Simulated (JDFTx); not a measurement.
Run report: WS2, band-structure run

The run: band-structure run of WS2 (6 atoms in the cell). Method and program: Kohn-Sham DFT of a periodic cell, LDA, PseudoDojo-SR-LDA-0.4.1-standard, no spin polarisation (JDFTx 1.7.0 (patched build)).

The structure derives from an entry of the Crystallography Open Database.

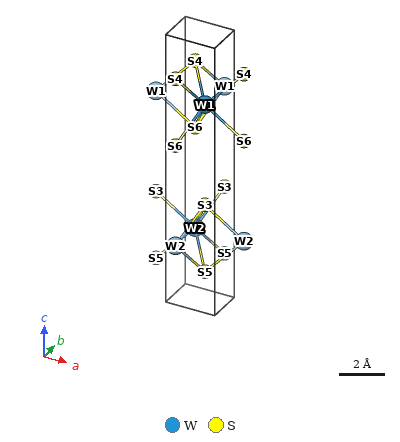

Fig. 1: The input geometry (ball-and-stick view of the cell of the calculation, seen slightly off an axis; neighbours outside the cell are drawn fainter; atoms are numbered from 1 in the order of the input). An atom can appear more than once, as a periodic image. Near neighbours in the periodic cell (some may lie outside the picture): W has 6 S at 2.41 Å; S has 3 W at 2.41 Å.

Key numbers

```csv
quantity,value
outcome,converged
space group (tolerance 0.01 Å),P6₃/mmc (194)
electrons treated,52
gap on the band path,0.98 eV
hardware,"1 thread of Arm Neoverse V1, 24 GiB of memory available, shared host"
wall time,4.1 min
peak memory,0.32 GiB
```

Notes

Points of doubt noted for this run: coarse mesh. Spin–orbit coupling is left out, which matters for W. The k-point mesh is coarse for a cell of this size, so the results may not be converged.

Input file
```
lattice \
    3.1800000000    -1.5900000000     0.0000000000 \
    0.0000000000     2.7539607840     0.0000000000 \
    0.0000000000     0.0000000000    12.5000000000
latt-scale 1.889726124626 1.889726124626 1.889726124626
coords-type Lattice
ion W      0.6666666667     0.3333333333     0.7500000000 1
ion W      0.3333333333     0.6666666667     0.2500000000 1
ion S      0.6666666667     0.3333333333     0.3750000000 1
ion S      0.3333333333     0.6666666667     0.8750000000 1
ion S      0.6666666667     0.3333333333     0.1250000000 1
ion S      0.3333333333     0.6666666667     0.6250000000 1

ion-species pseudo/W.upf
ion-species pseudo/S.upf
elec-cutoff 35 280
elec-ex-corr lda-PW
elec-smearing Fermi 0.0018374661
elec-n-bands 34
electronic-minimize nIterations 30 energyDiffThreshold 1e-06
davidson-band-ratio 1.3
forces-output-coords Cartesian
include path.kpoints
symmetries none
fix-electron-density run.$VAR

dump-name bands.$VAR
dump End Ecomponents EigStats BandEigs Kpoints Forces
```

File path.kpoints
```
kpoint +0.0000000000 +0.0000000000 +0.0000000000 0.020000000000
kpoint +0.0714285714 +0.0000000000 +0.0000000000 0.020000000000
kpoint +0.1428571429 +0.0000000000 +0.0000000000 0.020000000000
kpoint +0.2142857143 +0.0000000000 +0.0000000000 0.020000000000
kpoint +0.2857142857 +0.0000000000 +0.0000000000 0.020000000000
kpoint +0.3571428571 +0.0000000000 +0.0000000000 0.020000000000
kpoint +0.4285714286 +0.0000000000 +0.0000000000 0.020000000000
kpoint +0.5000000000 +0.0000000000 +0.0000000000 0.020000000000
kpoint +0.4583333333 +0.0833333333 +0.0000000000 0.020000000000
kpoint +0.4166666667 +0.1666666667 +0.0000000000 0.020000000000
kpoint +0.3750000000 +0.2500000000 +0.0000000000 0.020000000000
kpoint +0.3333333333 +0.3333333333 +0.0000000000 0.020000000000
kpoint +0.2962962963 +0.2962962963 +0.0000000000 0.020000000000
kpoint +0.2592592593 +0.2592592593 +0.0000000000 0.020000000000
kpoint +0.2222222222 +0.2222222222 +0.0000000000 0.020000000000
kpoint +0.1851851852 +0.1851851852 +0.0000000000 0.020000000000
kpoint +0.1481481481 +0.1481481481 +0.0000000000 0.020000000000
kpoint +0.1111111111 +0.1111111111 +0.0000000000 0.020000000000
kpoint +0.0740740741 +0.0740740741 +0.0000000000 0.020000000000
kpoint +0.0370370370 +0.0370370370 +0.0000000000 0.020000000000
kpoint +0.0000000000 +0.0000000000 +0.0000000000 0.020000000000
kpoint +0.0000000000 +0.0000000000 +0.5000000000 0.020000000000
kpoint +0.0625000000 +0.0000000000 +0.5000000000 0.020000000000
kpoint +0.1250000000 +0.0000000000 +0.5000000000 0.020000000000
kpoint +0.1875000000 +0.0000000000 +0.5000000000 0.020000000000
kpoint +0.2500000000 +0.0000000000 +0.5000000000 0.020000000000
kpoint +0.3125000000 +0.0000000000 +0.5000000000 0.020000000000
kpoint +0.3750000000 +0.0000000000 +0.5000000000 0.020000000000
kpoint +0.4375000000 +0.0000000000 +0.5000000000 0.020000000000
kpoint +0.5000000000 +0.0000000000 +0.5000000000 0.020000000000
kpoint +0.4666666667 +0.0666666667 +0.5000000000 0.020000000000
kpoint +0.4333333333 +0.1333333333 +0.5000000000 0.020000000000
kpoint +0.4000000000 +0.2000000000 +0.5000000000 0.020000000000
kpoint +0.3666666667 +0.2666666667 +0.5000000000 0.020000000000
kpoint +0.3333333333 +0.3333333333 +0.5000000000 0.020000000000
kpoint +0.3030303030 +0.3030303030 +0.5000000000 0.020000000000
kpoint +0.2727272727 +0.2727272727 +0.5000000000 0.020000000000
kpoint +0.2424242424 +0.2424242424 +0.5000000000 0.020000000000
kpoint +0.2121212121 +0.2121212121 +0.5000000000 0.020000000000
kpoint +0.1818181818 +0.1818181818 +0.5000000000 0.020000000000
kpoint +0.1515151515 +0.1515151515 +0.5000000000 0.020000000000
kpoint +0.1212121212 +0.1212121212 +0.5000000000 0.020000000000
kpoint +0.0909090909 +0.0909090909 +0.5000000000 0.020000000000
kpoint +0.0606060606 +0.0606060606 +0.5000000000 0.020000000000
kpoint +0.0303030303 +0.0303030303 +0.5000000000 0.020000000000
kpoint +0.0000000000 +0.0000000000 +0.5000000000 0.020000000000
kpoint +0.5000000000 +0.0000000000 +0.5000000000 0.020000000000
kpoint +0.5000000000 +0.0000000000 +0.0000000000 0.020000000000
kpoint +0.3333333333 +0.3333333333 +0.0000000000 0.020000000000
kpoint +0.3333333333 +0.3333333333 +0.5000000000 0.020000000000
```

Launch command:
```bash
jdftx -c 1 -i bands.in -o bands.out
```

Output
```
*************** JDFTx 1.7.0 (patched build) ***************

Input parsed successfully to the following command list (including defaults):
[... the input with its defaults ...]

---------- Initializing the Grid ----------
R =
[      6.00933     -3.00466            0  ]
[            0      5.20423            0  ]
[            0            0      23.6216  ]
unit cell volume = 738.74
G =
[    1.04557   0.603661         -0  ]
[          0    1.20732          0  ]
[          0         -0   0.265993  ]
Minimum fftbox size, Smin = [  48  48  180  ]
Chosen fftbox size, S = [  48  48  180  ]

---------- Initializing tighter grid for wavefunction operations ----------
R =
[      6.00933     -3.00466            0  ]
[            0      5.20423            0  ]
[            0            0      23.6216  ]
unit cell volume = 738.74
G =
[    1.04557   0.603661         -0  ]
[          0    1.20732          0  ]
[          0         -0   0.265993  ]
Minimum fftbox size, Smin = [  36  36  128  ]
Chosen fftbox size, S = [  36  36  128  ]

---------- Exchange Correlation functional ----------
Initalized Slater LDA exchange.
Initalized Perdew-Wang LDA correlation.

---------- Setting up pseudopotentials ----------
Width of ionic core gaussian charges (only for fluid interactions / plotting) set to 0

Reading pseudopotential file 'pseudo/W.upf':
  'W' pseudopotential, 'SLA  PW   NOGX NOGC' functional
  Generated using ONCVPSP code by D. R. Hamann
  14 valence electrons, 4 orbitals, 8 projectors, 1001 radial grid points, with lMax = 3
    5S    l: 0   occupation:  2.0   eigenvalue: -2.914152
    5P    l: 1   occupation:  6.0   eigenvalue: -1.594402
    5D    l: 2   occupation:  4.0   eigenvalue: -0.171959
    6S    l: 0   occupation:  2.0   eigenvalue: -0.216937
  Core radius for overlap checks: 2.00 bohrs.

Reading pseudopotential file 'pseudo/S.upf':
  'S' pseudopotential, 'SLA  PW   NOGX NOGC' functional
  Generated using ONCVPSP code by D. R. Hamann
  6 valence electrons, 2 orbitals, 6 projectors, 1001 radial grid points, with lMax = 2
    3S    l: 0   occupation:  2.0   eigenvalue: -0.635064
    3P    l: 1   occupation:  4.0   eigenvalue: -0.261175
  Core radius for overlap checks: 1.67 bohrs.

Initialized 2 species with 6 total atoms.

Folded 50 k-points by 1x1x1 to 50 k-points.

---------- Setting up k-points, bands, fillings ----------
No reducable k-points.
Computing the number of bands and number of electrons
Calculating initial fillings.
nElectrons:  52.000000   nBands: 34   nStates: 50

----- Setting up reduced wavefunction bases (one per k-point) -----
average nbasis = 7294.840 , ideal nbasis = 7306.133

---------- Setting up ewald sum ----------
Optimum gaussian width for ewald sums = 2.675359 bohr.
Real space sum over 1183 unit cells with max indices [  6  6  3  ]
Reciprocal space sum over 3751 terms with max indices [  5  5  15  ]

---------- Allocating electronic variables ----------
Reading n from file 'run.n' ... done
Initializing wave functions:  linear combination of atomic orbitals

----------- Band structure minimization -------------
Minimization will be done independently for each quantum number.

---- Minimization of quantum number:     0  [ +0.0000000 +0.0000000 +0.0000000 ]  0.040000000 ----
BandDavidson: Iter:   0  Eband: -0.123093287608362
BandDavidson: Iter:   1  Eband: -0.131812473960194  dEband: -8.719186e-03
BandDavidson: Iter:   2  Eband: -0.133315282134700  dEband: -1.502808e-03
BandDavidson: Iter:   3  Eband: -0.133686972823586  dEband: -3.716907e-04
[... 790 lines of inner loops ...]
BandDavidson: Iter:  11  Eband: -0.141206453957626  dEband: -1.460075e-06
BandDavidson: Iter:  12  Eband: -0.141207195756542  dEband: -7.417989e-07
BandDavidson: Converged (dEband<1.000000e-06)
	FillingsUpdate:  mu: +0.422285159  nElectrons: 52.000000

Dumping 'bands.eigStats' ...
	eMin: -2.338206 at state 20 ( [ +0.000000 +0.000000 +0.000000 ] spin 0 )
	HOMO: +0.404045 at state 20 ( [ +0.000000 +0.000000 +0.000000 ] spin 0 )
	mu  : +0.422285
	LUMO: +0.440088 at state 15 ( [ +0.185185 +0.185185 +0.000000 ] spin 0 )
	eMax: +0.585400 at state 12 ( [ +0.296296 +0.296296 +0.000000 ] spin 0 )
	HOMO-LUMO gap: +0.036043
	Optical gap  : +0.063221 at state 48 ( [ +0.333333 +0.333333 +0.000000 ] spin 0 )
Done!
```
